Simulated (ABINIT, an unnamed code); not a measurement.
**Converging GW for InF3 (R-3c) in ABINIT**

What does each rung of G0W0 on InF3 (R-3c) cost, and what does it buy?

Program: ABINIT 10.8.3. Level of theory: LDA and many-body steps on it, plane waves. Results are calculated unless marked as measured.

## Step 1: The structure

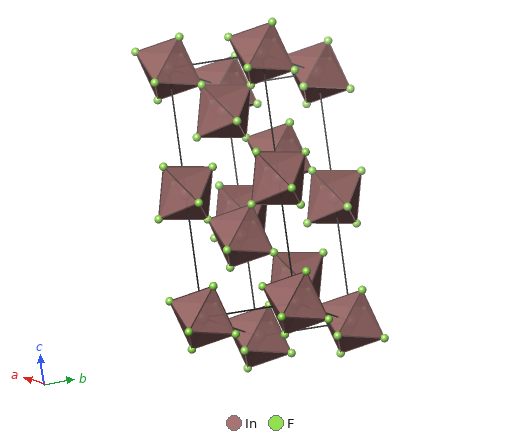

The starting structure, seen from a free direction (indium brown, fluorine green). This picture shows the conventional cell, with its axes. Some periodic images of atoms are drawn too.

Structure file:

```cif
data_structure
_symmetry_space_group_name_H-M 'R-3c:H'
_symmetry_Int_Tables_number 167
_cell_length_a 5.2043
_cell_length_b 5.2043
_cell_length_c 14.7225
_cell_angle_alpha 90.000
_cell_angle_beta 90.000
_cell_angle_gamma 120.000
_cell_volume 345.33
loop_
_atom_site_label
_atom_site_type_symbol
_atom_site_symmetry_multiplicity
_atom_site_Wyckoff_symbol
_atom_site_fract_x
_atom_site_fract_y
_atom_site_fract_z
_atom_site_occupancy
In1 In 6 b 0.66667 0.33333 0.33333 1
F1 F 18 e 0.64571 0.64571 0.25000 1
```

The cell and positions are those that the Materials Project relaxed with its own functionals (PBE, PBE+U or r2SCAN), kept fixed.

## Step 2: Empty states on the mesh, 4×4×4 mesh, 267 bands

This step: ABINIT 10.8.3; DFT, LDA, plane waves, norm-conserving pseudopotentials.

The sums over transitions need many empty states on a uniform mesh; this step solves for them.

Input file run.abi:

```
acell 3*1.0 Angstrom
rprim 
  2.602141182914 1.502346912402 4.907506134507
  -2.602141182914 1.502346912402 4.907506134507
  0.000000000000 -3.004693824873 4.907506134486
ntypat 2
znucl 49 9
natom 8
typat 1 1 2 2 2 2 2 2
xred 
  0.500000000000 0.500000000000 0.500000000000
  -0.000000000000 0.000000000000 0.000000000000
  0.395709220000 0.750000000000 0.104290780000
  0.750000000000 0.104290780000 0.395709220000
  0.895709220000 0.604290780000 0.250000000000
  0.250000000000 0.895709220000 0.604290780000
  0.604290780000 0.250000000000 0.895709220000
  0.104290780000 0.395709220000 0.750000000000
pp_dirpath "pseudos"
pseudos "In.upf, F.upf"
ecut 36
ngkpt 4 4 4
nshiftk 1
shiftk 0 0 0
kptopt 1
chksymbreak 0
iscf -2
irdden 1
istwfk *1
nband 267
nbdbuf 24
tolwfr 1e-09
nstep 60
prtvol 0
indata_prefix "in"
outdata_prefix "out"
tmpdata_prefix "tmp"
```

On the command line:

```console
$ OMP_NUM_THREADS=1 mpirun -n 8 abinit run.abi > log
```

Numbers of over 12 decimals in the logs are rounded to 6 here.

The log of the run:

```text
.Version 10.8.3 of ABINIT. v10.8.2 released Aug 2026.

 Symmetries : space group R-3 c (#167); Bravais hR (rhombohedral)
[... echo of the input left out ...]
== DATASET  1 ==================================================================
-   mpi_nproc: 8, omp_nthreads: 1 (-1 if OMP is not activated)
-    --> not optimal distribution: autoparal keyword recommended in input file <--

--- !DatasetInfo
iteration_state: {dtset: 1, }
dimensions: {natom: 8, nkpt: 13, mband: 267, nsppol: 1, nspinor: 1, nspden: 1, mpw: 8026, }
cutoff_energies: {ecut:  36.0, pawecutdg:  -1.0, }
[...]
3.06793    3.09174    3.12515    3.12515    3.12979    3.13551    3.16029    3.16029
   3.16314    3.16750    3.19665    3.19921    3.19927    3.20207    3.20213    3.21999
   3.22057    3.22628    3.27380
 prteigrs : prtvol=0 or 1, do not print more k-points.

== END DATASET(S) ==============================================================
================================================================================

 -outvars: echo values of variables after computation  --------
            nband         267
             nkpt          13
          spgroup         167
 [... the other variables as echoed above ...]

 Calculation completed.
```

It took 3.6 min on 8 MPI ranks of Arm Neoverse V1, shared host; peak memory 1.1 GiB.

Numbers from this step:

```yaml
gap: 4.010 eV
k_of_the_valence_top: 0.5, 0.5, 0
k_of_the_conduction_bottom: 0, 0, 0
least_direct_gap: 4.042 eV
k_points_computed: 13
lowest_point_of_the_top_converged_band_above_the_valence_top: 82.1049 eV
```

On this mesh the gap is 4.010 eV.

The density comes from a self-consistent run that is not shown.

## Step 3: Screening, 4×4×4 mesh, 67 bands, screening to 59.9 eV

The RPA dielectric matrix is built and inverted for each q.

This step: RPA screening on LDA, plane waves, norm-conserving pseudopotentials.

Edit run.abi of step 2 so:

```diff
@@ -26,10 +26,11 @@
 chksymbreak 0
-iscf -2
-irdden 1
 istwfk *1
-nband 267
-nbdbuf 24
-tolwfr 1e-09
-nstep 60
-prtvol 0
+occopt 1
+irdwfk 1
+optdriver 3
+nband 67
+ecuteps 2.2
+inclvkb 2
+awtr 1
+symchi 1
 indata_prefix "in"
```

The log of the run:

```text
.Version 10.8.3 of ABINIT. v10.8.2 released Aug 2026.

 Symmetries : space group R-3 c (#167); Bravais hR (rhombohedral)
[... echo of the input left out ...]
== DATASET  1 ==================================================================
-   mpi_nproc: 8, omp_nthreads: 1 (-1 if OMP is not activated)

--- !DatasetInfo
iteration_state: {dtset: 1, }
dimensions: {natom: 8, nkpt: 13, mband: 67, nsppol: 1, nspinor: 1, nspden: 1, mpw: 8026, }
cutoff_energies: {ecut:  36.0, pawecutdg:  -1.0, }
electrons: {nelect:   8.40000000E+01, charge:   0.00000000E+00, occopt:   1.00000000E+00, tsmear:   1.00000000E-02, }

 SCREENING: Calculation of the susceptibility and dielectric matrices

 Based on a program developped by R.W. Godby, V. Olevano, G. Onida, and L. Reining.
 Incorporated in ABINIT by V. Olevano, G.-M. Rignanese, and M. Torrent.
.Using double precision arithmetic ; gwpc =  8

[... cell and pseudopotentials left out ...]
--------------------------------------------------------------------------------

 ==== K-mesh for the wavefunctions ====
 Number of points in the irreducible wedge :    13
[... list of points left out ...]
 Together with 12 symmetry operations and time-reversal symmetry
 yields    64 points in the full Brillouin Zone.

 ==== Q-mesh for the screening function ====
 Number of points in the irreducible wedge :    13
[... list of points left out ...]
 Together with 12 symmetry operations and time-reversal symmetry
 yields    64 points in the full Brillouin Zone.

 setmesh: FFT mesh size selected  =    40x   40x   40
          total number of points  =        64000

 vcoul_init : cutoff-mode = AUXILIARY_FUNCTION
 q-points for optical limit:   1
     1)      0.000010    0.000020    0.000030

- screening: taking advantage of time-reversal symmetry
- Maximum band index for partially occupied states nbvw = 42
- Remaining bands to be divided among processors   nbcw = 25
- Number of bands treated by each node ~3

 Number of electrons calculated from density =   84.0000; Expected =   84.0000
 average of density, n =  0.108136
 r_s =    1.3021
 omega_plasma =   31.7205 [eV]

 calculating chi0 at frequencies [eV] :
  1    0.000000E+00    0.000000E+00
  2    0.000000E+00    3.172052E+01

--------------------------------------------------------------------------------
  q-point number  1        q = ( 0.000000, 0.000000, 0.000000) [r.l.u.]
--------------------------------------------------------------------------------
[... chi0 elements left out ...]
 For q-point:  0.000010 0.000020 0.000030
  dielectric constant =   2.2602
  dielectric constant without local fields =   2.3089

  Average fulfillment of the sum rule on Im[epsilon] for q-point    1 :     12.59  [%]
[... wings left out ...]
  q-point number  2        q = ( 0.250000, 0.000000, 0.000000) [r.l.u.]
--------------------------------------------------------------------------------
[... chi0 elements left out ...]
  Average fulfillment of the sum rule on Im[epsilon] for q-point    2 :     19.57  [%]

 [... 11 further q-points ...]
```

The job ended after 91 s (8 MPI ranks; peak memory 6 GiB; 12 min of CPU time).

This step gave:

* ε∞ with local fields, on this mesh, along the program's q direction: 2.260
* the same without local fields: 2.309
* plasma frequency: 31.72 eV
* plane waves in the screening matrix: 121

Local fields lower ε∞ by 2 %.

## Step 4: 67 bands, 59.9 eV

The self-energy is evaluated for the states that the input lists, and the levels follow from it, in one-shot runs by the linearised quasiparticle equation.

This step: G0W0 on LDA, plane waves, norm-conserving pseudopotentials.

Edit run.abi of step 3 so:

```diff
@@ -29,8 +29,17 @@
 irdwfk 1
-optdriver 3
+optdriver 4
 nband 67
+gwcalctyp 0
+ecutsigx 36
+symsigma 1
+nkptgw 2
+kptgw 
+  0.5000000000 0.5000000000 0.0000000000
+  0.0000000000 0.0000000000 0.0000000000
+bdgw 
+  41 44
+  41 44
 ecuteps 2.2
-inclvkb 2
-awtr 1
-symchi 1
+irdscr 1
+ppmodel 1
 indata_prefix "in"
```

The log of the run:

```text
.Version 10.8.3 of ABINIT. v10.8.2 released Aug 2026.

 Symmetries : space group R-3 c (#167); Bravais hR (rhombohedral)
[... echo of the input left out ...]
== DATASET  1 ==================================================================
-   mpi_nproc: 8, omp_nthreads: 1 (-1 if OMP is not activated)

--- !DatasetInfo
iteration_state: {dtset: 1, }
dimensions: {natom: 8, nkpt: 13, mband: 67, nsppol: 1, nspinor: 1, nspden: 1, mpw: 8026, }
cutoff_energies: {ecut:  36.0, pawecutdg:  -1.0, }
electrons: {nelect:   8.40000000E+01, charge:   0.00000000E+00, occopt:   1.00000000E+00, tsmear:   1.00000000E-02, }

 SIGMA: Calculation of the GW corrections

 Based on a program developped by R.W. Godby, V. Olevano, G. Onida, and L. Reining.
 Incorporated in ABINIT by V. Olevano, G.-M. Rignanese, and M. Torrent.
.Using double precision arithmetic ; gwpc =  8

[... cell and pseudopotentials left out ...]
--------------------------------------------------------------------------------

 ==== K-mesh for the wavefunctions ====
 Number of points in the irreducible wedge :    13
[... list of points left out ...]
 Together with 12 symmetry operations and time-reversal symmetry
 yields    64 points in the full Brillouin Zone.

 ==== Q-mesh for screening function ====
 Number of points in the irreducible wedge :    13
[... list of points left out ...]
 Together with 12 symmetry operations and time-reversal symmetry
 yields    64 points in the full Brillouin Zone.

 vcoul_init : cutoff-mode = AUXILIARY_FUNCTION
 q-points for optical limit:   1
     1)      0.000010    0.000020    0.000030
 setmesh: FFT mesh size selected  =    60x   60x   60
          total number of points  =       216000

 Number of electrons calculated from density =   84.0000; Expected =   84.0000
 average of density, n =  0.108136
 r_s =    1.3021
 omega_plasma =   31.7205 [eV]

 === KS Band Gaps ===
  >>>> For spin  1
   Minimum direct gap =   4.0423 [eV], located at k-point      :   0.0000  0.0000  0.0000
   Fundamental gap    =   4.0104 [eV], Top of valence bands at :   0.5000  0.5000  0.0000
                                       Bottom of conduction at :   0.0000  0.0000  0.0000
 SIGMA fundamental parameters:
 PLASMON POLE MODEL  1
 number of plane-waves for SigmaX                 7987
 number of plane-waves for SigmaC and W            121
 number of plane-waves for wavefunctions          7987
 number of bands                                    67
 number of independent spin polarizations            1
 number of spinorial components                      1
 number of k-points in IBZ                          13
 number of q-points in IBZ                          13
 number of symmetry operations                      12
 number of k-points in BZ                           64
 number of q-points in BZ                           64
 number of frequencies for dSigma/dE                 9
 frequency step for dSigma/dE [eV]                0.25
 number of omega for Sigma on real axis              0
 max omega for Sigma on real axis  [eV]           0.00
 zcut for avoiding poles [eV]                     0.10

 EPSILON^-1 parameters (SCR file):
 dimension of the eps^-1 matrix on file            121
 dimension of the eps^-1 matrix used               121
 number of plane-waves for wavefunctions          7987
 number of bands                                    67
 number of q-points in IBZ                          13
 number of frequencies                               2
 number of real frequencies                          1
 number of imag frequencies                          1

 matrix elements of self-energy operator (all in [eV])

 Perturbative Calculation

--- !SelfEnergy_ee
iteration_state: {dtset: 1, }
kpoint     : [   0.500,    0.500,    0.000, ]
spin       : 1
KS_gap     :    6.537
QP_gap     :   11.620
Delta_QP_KS:    5.083
data: !SigmaeeData |
     Band     E0 <VxcDFT>   SigX SigC(E0)      Z dSigC/dE  Sig(E)    E-E0       E
       41  -1.177 -23.605 -30.878   4.789   0.798  -0.253 -25.587  -1.982  -3.158
       42  -1.024 -22.915 -30.810   5.201   0.788  -0.269 -25.038  -2.123  -3.147
       43   5.512 -18.194 -12.844  -1.880   0.853  -0.172 -15.233   2.961   8.473
       44   7.061 -19.119 -13.049  -2.126   0.845  -0.184 -15.788   3.330  10.392

--- !SelfEnergy_ee
iteration_state: {dtset: 1, }
kpoint     : [   0.000,    0.000,    0.000, ]
spin       : 1
KS_gap     :    4.042
QP_gap     :    8.667
Delta_QP_KS:    4.624
data: !SigmaeeData |
     Band     E0 <VxcDFT>   SigX SigC(E0)      Z dSigC/dE  Sig(E)    E-E0       E
       41  -1.056 -22.752 -30.714   5.239   0.787  -0.271 -24.895  -2.143  -3.199
       42  -1.056 -22.752 -30.714   5.239   0.787  -0.271 -24.895  -2.143  -3.199
       43   2.986 -15.001 -10.317  -1.835   0.871  -0.148 -12.519   2.482   5.468
       44   8.395 -19.924 -13.242  -2.360   0.830  -0.205 -16.335   3.588  11.983

== END DATASET(S) ==============================================================
================================================================================

 -outvars: echo values of variables after computation  --------
           etotal      0.0000000000E+00
            nband          67
             nkpt          13
          spgroup         167
 [... the other variables as echoed above ...]

 Calculation completed.
```

Run time: 8 s. Hardware: 8 MPI ranks; peak memory 3.4 GiB.

This step gave:

```
G0W0 gap on the points computed              : 8.615 eV
starting gap on the mesh                     : 4.010 eV
k of the valence top                         : 0.5, 0.5, 0
k of the conduction bottom                   : 0, 0, 0
Z at the valence top                         : 0.788
Z at the conduction bottom                   : 0.871
least direct G0W0 gap on the computed points : 8.667 eV
```

The gap on the mesh goes from 4.01 eV to 8.62 eV, a correction of +4.60 eV.

## Step 5: Screening, 4×4×4 mesh, 124 bands, screening to 114.3 eV

This step: RPA screening on LDA, plane waves, norm-conserving pseudopotentials.

Edit run.abi of step 4 so:

```diff
@@ -29,17 +29,8 @@
 irdwfk 1
-optdriver 4
-nband 67
-gwcalctyp 0
-ecutsigx 36
-symsigma 1
-nkptgw 2
-kptgw 
-  0.5000000000 0.5000000000 0.0000000000
-  0.0000000000 0.0000000000 0.0000000000
-bdgw 
-  41 44
-  41 44
-ecuteps 2.2
-irdscr 1
-ppmodel 1
+optdriver 3
+nband 124
+ecuteps 4.2
+inclvkb 2
+awtr 1
+symchi 1
 indata_prefix "in"
```

The log of the run:

```text
.Version 10.8.3 of ABINIT. v10.8.2 released Aug 2026.

 Symmetries : space group R-3 c (#167); Bravais hR (rhombohedral)
[... echo of the input left out ...]
== DATASET  1 ==================================================================
-   mpi_nproc: 8, omp_nthreads: 1 (-1 if OMP is not activated)

--- !DatasetInfo
iteration_state: {dtset: 1, }
dimensions: {natom: 8, nkpt: 13, mband: 124, nsppol: 1, nspinor: 1, nspden: 1, mpw: 8026, }
cutoff_energies: {ecut:  36.0, pawecutdg:  -1.0, }
electrons: {nelect:   8.40000000E+01, charge:   0.00000000E+00, occopt:   1.00000000E+00, tsmear:   1.00000000E-02, }

 SCREENING: Calculation of the susceptibility and dielectric matrices

 Based on a program developped by R.W. Godby, V. Olevano, G. Onida, and L. Reining.
 Incorporated in ABINIT by V. Olevano, G.-M. Rignanese, and M. Torrent.
.Using double precision arithmetic ; gwpc =  8

[... cell and pseudopotentials left out ...]
--------------------------------------------------------------------------------

 ==== K-mesh for the wavefunctions ====
 Number of points in the irreducible wedge :    13
[... list of points left out ...]
 Together with 12 symmetry operations and time-reversal symmetry
 yields    64 points in the full Brillouin Zone.

 ==== Q-mesh for the screening function ====
 Number of points in the irreducible wedge :    13
[... list of points left out ...]
 Together with 12 symmetry operations and time-reversal symmetry
 yields    64 points in the full Brillouin Zone.

 setmesh: FFT mesh size selected  =    40x   40x   40
          total number of points  =        64000

 vcoul_init : cutoff-mode = AUXILIARY_FUNCTION
 q-points for optical limit:   1
     1)      0.000010    0.000020    0.000030

- screening: taking advantage of time-reversal symmetry
- Maximum band index for partially occupied states nbvw = 42
- Remaining bands to be divided among processors   nbcw = 82
- Number of bands treated by each node ~10

 Number of electrons calculated from density =   84.0000; Expected =   84.0000
 average of density, n =  0.108136
 r_s =    1.3021
 omega_plasma =   31.7205 [eV]

 calculating chi0 at frequencies [eV] :
  1    0.000000E+00    0.000000E+00
  2    0.000000E+00    3.172052E+01

--------------------------------------------------------------------------------
  q-point number  1        q = ( 0.000000, 0.000000, 0.000000) [r.l.u.]
--------------------------------------------------------------------------------
[... chi0 elements left out ...]
 For q-point:  0.000010 0.000020 0.000030
  dielectric constant =   2.3880
  dielectric constant without local fields =   2.4898

  Average fulfillment of the sum rule on Im[epsilon] for q-point    1 :     33.10  [%]
[... wings left out ...]
  q-point number  2        q = ( 0.250000, 0.000000, 0.000000) [r.l.u.]
--------------------------------------------------------------------------------
[... chi0 elements left out ...]
  Average fulfillment of the sum rule on Im[epsilon] for q-point    2 :     42.76  [%]

 [... 11 further q-points ...]
```

Elapsed: 5.2 min, on 8 MPI ranks; peak memory 7 GiB; 41 min of CPU time.

Numbers from this step:

| Item | Value |
| --- | --- |
| ε∞ with local fields, on this mesh, along the program's q direction | 2.388 |
| the same without local fields | 2.490 |
| plasma frequency | 31.72 eV |
| plane waves in the screening matrix | 327 |

(Part 1 of 2 ends here.)

[Paths, hosts, dates, memory and timing lines, banners, echoed tables and standing remarks are left out of the program output.]

[Logs are printed without paths, hosts, clocks, repeated set-up lines and the standing remarks that a program may print on its own settings, such as how far it seeks lower states.]

[Runs of the session that timed out or met a known fault of the program may be left out.]

[Hosts, paths, dates, database ids (printed as entryN), source tags and the programs' standing remarks are cut or masked in the printed files.]

[G0W0 gaps are taken among the corrected bands and points alone; a level outside them can change the order at an edge.]

[Where the unnamed code stands beside ABINIT at settings called matched, ABINIT's density can come from a denser mesh and the files from another edition; pairs whose starting gaps differed by over 0.03 eV were left out, so agreement reads better than it is.]
